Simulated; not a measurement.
# SiC: density of states, PBEsol and LDA

Moissanite 3C (SiC) in the cubic space group F4̄3m; a = 4.358 Å. The same cell was run with PBEsol and LDA. Each set counts from its own valence-band top. Curves are smoothed (Gaussian, σ = 0.1 eV).

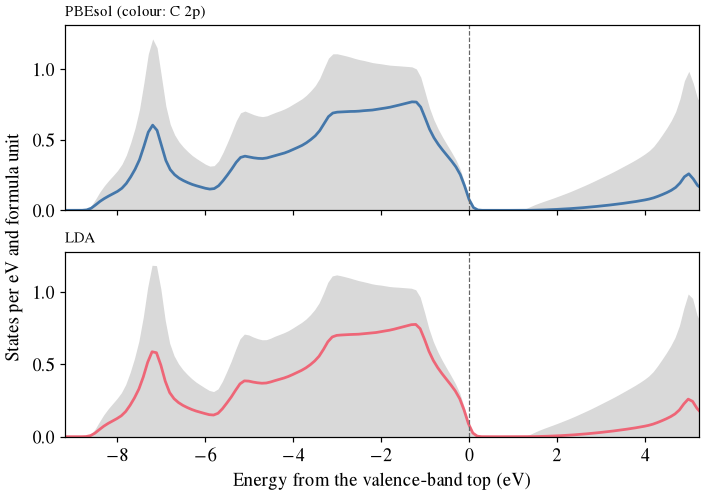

Means are taken over the group of filled bands that holds most of a shell.

| level | gap (eV) | mean energy of filled C 2p (eV) |
| --- | --- | --- |
| PBEsol | 1.24 | −3.48 |
| LDA | 1.32 | −3.45 |

The gap is 0.07 eV wider with LDA. The mean energies in the table differ by less than 0.1 eV.

Values given without a source come from calculations.

Run times and hardware (SCF, bands and DOS, SiC, 2 atoms, k-mesh 16×16×16, cutoff 420 eV, dense mesh 26×26×26), all on 2 threads of Arm Neoverse V1, shared host:

| level | wall time |
| --- | --- |
| PBEsol | 7.9 s |
| LDA | 7.8 s |
